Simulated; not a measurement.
# Run report: Bi2Te3, single-point calculation

System: Bi2Te3 (5 atoms in the cell).
Method: DFT PBEsol, scalar-relativistic, plane waves, PAW, no spin polarisation.

The structure derives from an entry of the Crystallography Open Database. Figures and captions count atoms from 1; the log counts them from 0 in places.

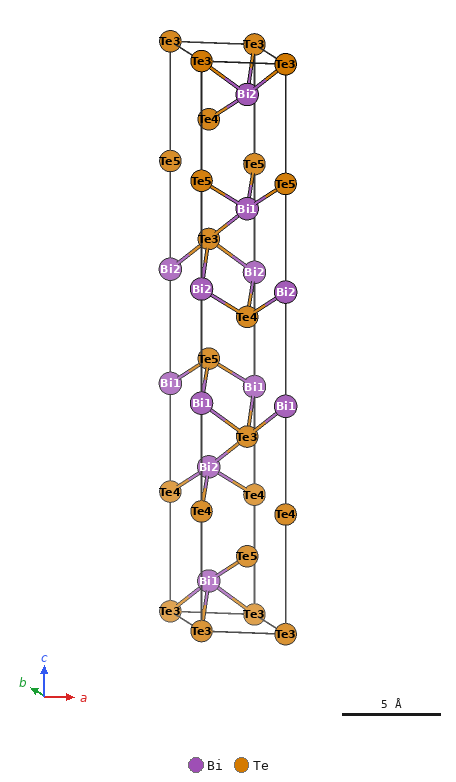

**Figure 1.** The structure (ball-and-stick view of the cell 3 times as large as that of the calculation, set on its symmetry axes, seen slightly off an axis; atoms are numbered from 1 in the order of the input). An atom can appear more than once, as a periodic image. Near neighbours in the periodic cell (some may lie outside the picture): Bi has 6 Te at 3.06 to 3.23 Å; Te has 6 Bi at 3.23 Å; Te has 3 Bi at 3.06 Å.

Results in brief:

```csv
quantity,value
outcome,converged
space group (tolerance 0.01 Å),R-3m (166)
electrons treated,78
free energy,−45189.6575 eV
Fermi energy,9.379 eV
gap on the k-point mesh,0.22 eV
pressure,−0.01 GPa
largest force (length of the vector),0.001 eV/Å
hardware,"2 threads of Arm Neoverse V2, 24 GiB of memory available, shared host"
wall time,35 s (CPU time 70 s)
peak memory,1.1 GiB
```

Notes:

Spin–orbit coupling is left out, which matters for Bi.

The input:
```yaml
crystal:
  lattice:
    - [2.1904194062, 1.2646392338, 10.1077656382]
    - [-2.1904194062, 1.2646392338, 10.1077656382]
    - [0.0, -2.5292784676, 10.1077656382]
  atoms:
    - { symbol: Bi, position: [0.3998250489, 0.3998250489, 0.3998250489] }
    - { symbol: Bi, position: [0.6001749511, 0.6001749511, 0.6001749511] }
    - { symbol: Te, position: [0.0, 0.0, 0.0] }
    - { symbol: Te, position: [0.2100063518, 0.2100063518, 0.2100063518] }
    - { symbol: Te, position: [0.7899936482, 0.7899936482, 0.7899936482] }
basis:
  ecutwfc: 420
kpoints:
  mp_grid: { grid: [12, 12, 12] }
hamiltonian:
  xc: pbesol
scf:
  occupations: { method: gaussian, width: 0.03 }
output:
  forces: true
  stress: true
  eigenvalues: true
```

Launch command:
```bash
dft run input.yaml --threads 2 --pin off --max-ram 5120MiB --backend cpu --events-out ev --progress --plain --runs-dir out
```

What the program printed:
```
basis.fft_grid_basis auto: the FFT boxes are laid along the combinations [[1, 0, -1], [0, 1, -1], [0, 0, 1]] of the cell's own vectors, 4.381, 4.381 and 10.419 Å long. The dense box has 30×30×72 points. Along the cell's own vectors, as sized, it would have 72×72×72, 5.76 times as many. Of the 12 symmetry operations that the crystal satisfies within crystal.symmetry.tolerance (time reversal apart; of a slab, those that keep its plane) the dense box along the cell's own vectors carries 12, and the one as laid loses 8 of those. basis.fft_grid_basis: typed keeps the cell's own vectors: state it where this run's energies or levels are differenced outside the engine with another run's, or held beside a run that keeps those vectors.
Engine: dft, aarch64-unknown-linux-gnu
Pseudopotentials: kind: paw
Pseudopotential: Bi, paw, valence charge 15, recommended cutoff 420 eV (normal), Bi.paw
Pseudopotential: Te, paw, valence charge 16, recommended cutoff 420 eV (normal), Te.paw
Functional definition: PBEsol
  exchange = pbesol_x
  correlation = pbesol_c
Crystal: 5 atoms, lattice volume = 167.997 Å³
Basis set: ecut = 420 eV, 3297 PW (Γ), FFT grids on a1−a3, a2−a3, a3, exchange–correlation on 60×60×144 points (8 copies of the dense FFT grid, shifted against one another)
Bands: 47, of which v1, the nominal top of the filled ones, is band 39 counted from 1 (38 counted from 0)
Symmetry: 12 space group operations
Space group: R-3m (ITA 166), of the structure as read, at distance tolerance 5.5e-5 Å
k-points: 189 of 1728
Non-local potential: Bi, projectors of the file, l = 0: 2, l = 1: 2, l = 2: 2, l = 3: 2
Non-local potential: Te, projectors of the file, l = 0: 2, l = 1: 2, l = 2: 2, l = 3: 2
PAW form: soft (Blöchl's): semilocal exchange-correlation on the pseudo side does not see the compensation charge
PAW frozen core: Bi, regenerated for the run's functional, and the local potential with it (the file was generated under x = pbe(κ = 0.804, μ = 0.2195149727645171), c = pbe(β = 0.06672455060314922))
PAW frozen core: Te, regenerated for the run's functional, and the local potential with it (the file was generated under x = pbe(κ = 0.804, μ = 0.2195149727645171), c = pbe(β = 0.06672455060314922))
PAW one-centre angular grid: Bi, 590 points (default); XC on 64 Gauss nodes
PAW one-centre angular grid: Te, 590 points (default); XC on 64 Gauss nodes
Initial density: superposition of atomic densities (neutral atoms: chi_scale 0, normalization atom), corrected by the library's trained network
Initial wavefunctions: pseudopotential atomic-orbital guess
Functional: x = pbesol(κ = 0.804, μ = 0.12345679012345678), c = pbesol(β = 0.046)
SCF iter   1: F=—  HF=-45189.664382 eV  |F-HF|=—  |Δ(HF+E_count)|=         —  Δρ=2.01e-3  dr2=1.20e-2  ethr=1.77e-3  ⟨swp⟩=9.4  Hψ=39157  notcnv=0  defer=28
preconditioner: auto → Resta (q_TF=auto, 2.401 Å⁻¹)  ε∞=4.2  [insulator: Δε(μ)=0.205 eV  Ē_g=8.444 eV  σ=0.030 eV  W_gap=1.00  n_scr=42 (ndim 8)  ℏωp=15.2 eV  f_vac=0.015  D(μ)=0.00/eV (n_scr^D=0)  ε∞_Penn≈4.2]
SCF iter   2: F=—  HF=-45189.657716 eV  |F-HF|=—  |Δ(HF+E_count)|=   6.67e-3  Δρ=1.07e-3  dr2=2.07e-3  ethr=1.54e-5  ⟨swp⟩=2.1  Hψ=16106  notcnv=0  defer=339
SCF iter   3: F=—  HF=-45189.657499 eV  |F-HF|=—  |Δ(HF+E_count)|=   2.17e-4  Δρ=3.44e-4  dr2=6.76e-4  ethr=2.65e-6  ⟨swp⟩=2.0  Hψ=14017  notcnv=0  defer=152
automatic band count: iteration 3 solves 46 bands in place of 47: the levels show a gap, and the empty bands left out lie too high to hold charge; the band table lists the bands solved (type scf.n_extra_bands for more)
SCF iter   4: F=—  HF=-45189.657479 eV  |F-HF|=—  |Δ(HF+E_count)|=   1.98e-5  Δρ=1.68e-4  dr2=6.63e-5  ethr=8.67e-7  ⟨swp⟩=1.8  Hψ=9148  notcnv=0  defer=152
SCF iter   5: F=—  HF=-45189.657502 eV  |F-HF|=—  |Δ(HF+E_count)|=   2.30e-5  Δρ=6.52e-5  dr2=1.52e-5  ethr=8.50e-8  ⟨swp⟩=3.0  Hψ=15937  notcnv=0  defer=152
SCF iter   6: F=—  HF=-45189.657504 eV  |F-HF|=—  |Δ(HF+E_count)|=   1.54e-6  Δρ=1.69e-5  dr2=7.66e-7  ethr=1.94e-8  ⟨swp⟩=2.2  Hψ=10804  notcnv=0  defer=152
SCF iter   7: F=-45189.657504 eV  HF=-45189.657504 eV  |F-HF|=2.33e-9  |Δ(HF+E_count)|=   4.69e-7  Δρ=4.54e-6  dr2=4.64e-8  ethr=1.28e-10  ⟨swp⟩=7.6  Hψ=45296  notcnv=0
SCF 1 converged in 7 iterations: F = -45189.657504 eV  dr2 = 4.64e-8
  greatest PAW one-centre occupation: 0.998 electrons in one spin orbital (limit 2), on the Te atom at site 4 (counted from 0), in its partial waves of l = 2
```

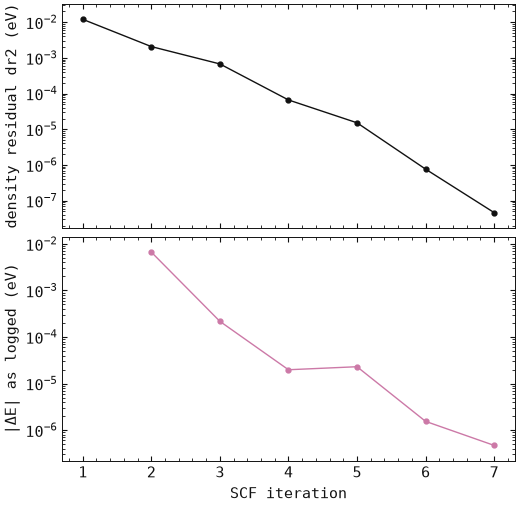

**Figure 2.** Convergence of the self-consistent field: density residual dr2 and size of the energy change against the SCF iteration. The residual falls at every step.

```
SCF converged after 7 iterations
Free energy (F): -45189.657504 eV
Harris-Foulkes:  -45189.657504 eV  (|F-HF|=2.33e-9)
Internal energy: -45189.657504 eV  (E = F + TS)
E sigma→0 (E₀):  -45189.657504 eV
Fermi energy:    9.378993 eV
--- Per-component energies (eV) ---
  E_band       = -991.762625
  E_kinetic    = 1146.231778
  E_local      = -6857.099503  (includes V_loc(G=0)·N_el)
  E_nonlocal   = 202.726330
  E_hartree    = 3416.582031
  E_xc         = -671.844223
  E_vxc        = -602.046901  (∫ρ·V_xc dr)
  E_paw        = -34772.372059  (= ΣΔE_a)
  E_vpaw       = -1714.729629  (= ΣTr[D̂ρ^β])
  E_aug_tail   = -0.001531  (compensation charges beyond the density's cutoff)
  E_ewald      = -7655.184277
  E_core_change = 1.303950  (= ΣΔE_core)
  E_smearing   = -0.000000  (= −TS)
  E_closure    = -0.000000  (closes the sum)
  Σ components = -45189.657504   (vs F -45189.657504, Δ=0.00e0)
--- Forces (eV/Å), atoms counted from 1 ---
  atom   1  Bi     0.00000000     0.00000000     0.00027023
  atom   2  Bi     0.00000000     0.00000000    -0.00027023
  atom   3  Te     0.00000000    -0.00000000     0.00000000
  atom   4  Te     0.00000000     0.00000000     0.00137192
  atom   5  Te     0.00000000    -0.00000000    -0.00137192
  max |Σ_I F_I| component: 2.31e-18 eV/Å
--- Stress (GPa, compression-positive) ---
       -0.011842       0.000000       0.000000
        0.000000      -0.011842      -0.000000
        0.000000      -0.000000      -0.008167
  P = ⅓ Tr σ = -0.0106 GPa (-0.106 kbar)
--- Band table (eV; the first three rows and the last of 189) ---
  k-point 0: bands = ["-27.3764", "-27.3764", "-27.3710", "-27.3710", "-27.3685", "-27.3678", "-27.3678", "-27.3671", "-27.3671", "-27.3666", "-27.2315", "-27.2263", "-27.2263", "-27.1975", "-27.1975", "-13.8470", "-13.8470", "-13.8449", "-13.8449", "-13.8369", "-13.8355", "-13.8324", "-13.8324", "-13.8308", "-13.8308", "-4.1426", "-3.4053", "-2.1724", "0.3585", "0.8461", "6.9537", "7.2022", "7.5012", "7.5012", "7.5488", "7.5488", "8.3873", "8.3873", "9.2709", "9.4871", "9.9092", "9.9092", "11.1916", "11.3976", "11.3976", "14.0702"]
  k-point 1: bands = ["-27.3763", "-27.3763", "-27.3710", "-27.3709", "-27.3684", "-27.3679", "-27.3679", "-27.3673", "-27.3670", "-27.3664", "-27.2315", "-27.2264", "-27.2263", "-27.1975", "-27.1974", "-13.8477", "-13.8463", "-13.8455", "-13.8443", "-13.8364", "-13.8350", "-13.8327", "-13.8323", "-13.8311", "-13.8306", "-4.0809", "-3.3525", "-2.1285", "0.3065", "0.7902", "6.5061", "6.6790", "7.1656", "7.6063", "7.7566", "7.8204", "8.1787", "8.1817", "8.6782", "10.0664", "10.2469", "10.5966", "11.1297", "11.3364", "11.3420", "13.9358"]
  k-point 2: bands = ["-27.3763", "-27.3761", "-27.3711", "-27.3706", "-27.3684", "-27.3681", "-27.3681", "-27.3674", "-27.3667", "-27.3660", "-27.2313", "-27.2264", "-27.2264", "-27.1974", "-27.1972", "-13.8498", "-13.8474", "-13.8448", "-13.8428", "-13.8355", "-13.8340", "-13.8329", "-13.8315", "-13.8314", "-13.8298", "-3.8972", "-3.1985", "-2.0018", "0.1269", "0.6259", "5.9664", "6.0238", "6.6709", "6.8012", "7.4659", "7.8125", "8.1838", "8.2994", "8.7390", "10.4389", "10.6007", "10.7779", "11.2742", "11.3209", "12.1912", "13.3425"]
  k-point 188: bands = ["-27.3764", "-27.3764", "-27.3710", "-27.3710", "-27.3685", "-27.3678", "-27.3678", "-27.3671", "-27.3671", "-27.3666", "-27.2315", "-27.2263", "-27.2263", "-27.1975", "-27.1975", "-13.8470", "-13.8470", "-13.8449", "-13.8449", "-13.8368", "-13.8356", "-13.8325", "-13.8325", "-13.8308", "-13.8308", "-4.0003", "-3.7112", "-1.6874", "-0.4993", "1.4676", "6.4644", "7.3917", "7.3917", "7.6889", "7.8267", "7.8267", "8.1005", "8.1005", "8.8329", "10.0481", "10.3937", "10.3937", "10.9287", "10.9287", "10.9441", "13.9266"]
```

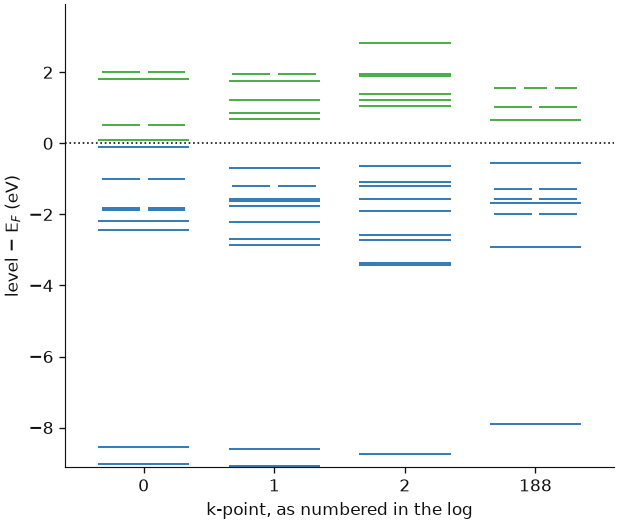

**Figure 3.** Kohn–Sham levels near the Fermi level (dotted) at the few k-points that the log prints; levels within 0.02 eV of each other stand side by side. Among these points the highest filled and lowest empty levels are 0.22 eV apart, which is the gap on the mesh.
